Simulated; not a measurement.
**Single-point calculation of SiH$_{4}$**

SiH$_{4}$, computed with RKS PBE-D4/def2-TZVPPD.

The input adds 3 ghost centres (basis functions without nuclei or electrons, not drawn) at the places of a partner molecule, so the energy is that in the basis of the pair. The geometry: rigid move from PBE0-D4/def2-TZVP.

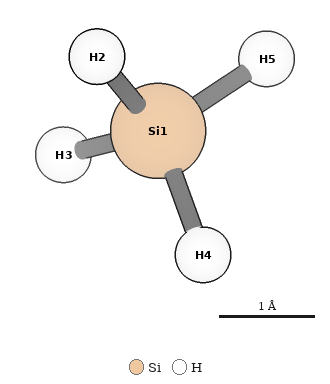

The structure as given in the input (ball-and-stick view, seen at a tilt; atoms are numbered from 1 in the order of the input). Bond lengths as drawn: H–Si 1.48 to 1.49 Å.

**The input**
```yaml
crystal:
  periodic: [false, false, false]
  atoms:
    - {symbol: Si, position_ang: [0.067310, -0.041578, -1.438566]}
    - {symbol: H, position_ang: [-0.910142, 1.050446, -1.208593]}
    - {symbol: H, position_ang: [0.080770, -0.384356, -2.886111]}
    - {symbol: H, position_ang: [-0.328491, -1.245982, -0.665876]}
    - {symbol: H, position_ang: [1.426028, 0.394593, -1.032489]}
basis:
  gaussian:
    orbitals: "def2-TZVPPD.json"
    ghost_atoms:
      - {symbol: Se, position_ang: [0.013328, 0.749801, 2.541157]}
      - {symbol: H, position_ang: [-1.215026, -0.050523, 2.590440]}
      - {symbol: H, position_ang: [0.839564, -0.454334, 2.679254]}
hamiltonian: {xc: pbe, dispersion: d4}
```

Run on 4 threads of Arm Neoverse V1, 23 GiB of memory available, shared host.

Command:
```bash
dft run in.yaml --threads 4 --pin off --events-out ev --progress --plain --max-ram 9574MiB
```

**The program's output**
```
Functional definition: PBE
  name "PBE"
  cite "Perdew, Burke & Ernzerhof, Phys. Rev. Lett. 77, 3865 (1996) doi:10.1103/PhysRevLett.77.3865"
  parent pbe
  parameter kappa = 0.804
  parameter beta = 0.06672455060314922
  exchange = pbe_x(kappa = kappa, mu = beta*pi^2/3)
  correlation = pbe_c(beta = beta)
1060 factors; their error is unknown
mean field evaluation 1: about -7937.3218 eV, gradient 1.4e1 eV
mean field evaluation 2: about -7937.9303 eV, gradient 8.0e0 eV
mean field evaluation 4: about -7938.1716 eV, gradient 1.4e-1 eV
mean field evaluation 8: about -7938.1556 eV, gradient 2.7e-1 eV
mean field -7938.15573216 eV, -291.7218424815 hartree, gradient 6.1e-5 eV, S^2 0.000000; 0 other end points of the search recorded, 0 dependent functions left out
reference -7938.15577110 eV, -291.7218439125 hartree; 9, 9 occupied and 198, 198 virtual orbitals, 1060 factors
Total energy: -7938.19811232 eV, -291.7233999237 hartree
```

**Key numbers**

| quantity | value |
| --- | --- |
| outcome | converged |
| total energy | −7938.1981 eV |
| mean-field energy | −7938.1558 eV |
| dispersion energy | −0.0423 eV |
| SCF solution under orbital rotations | stable |
| wall time | 0.95 s (CPU time 3.2 s) |
| peak memory | 0.44 GiB |
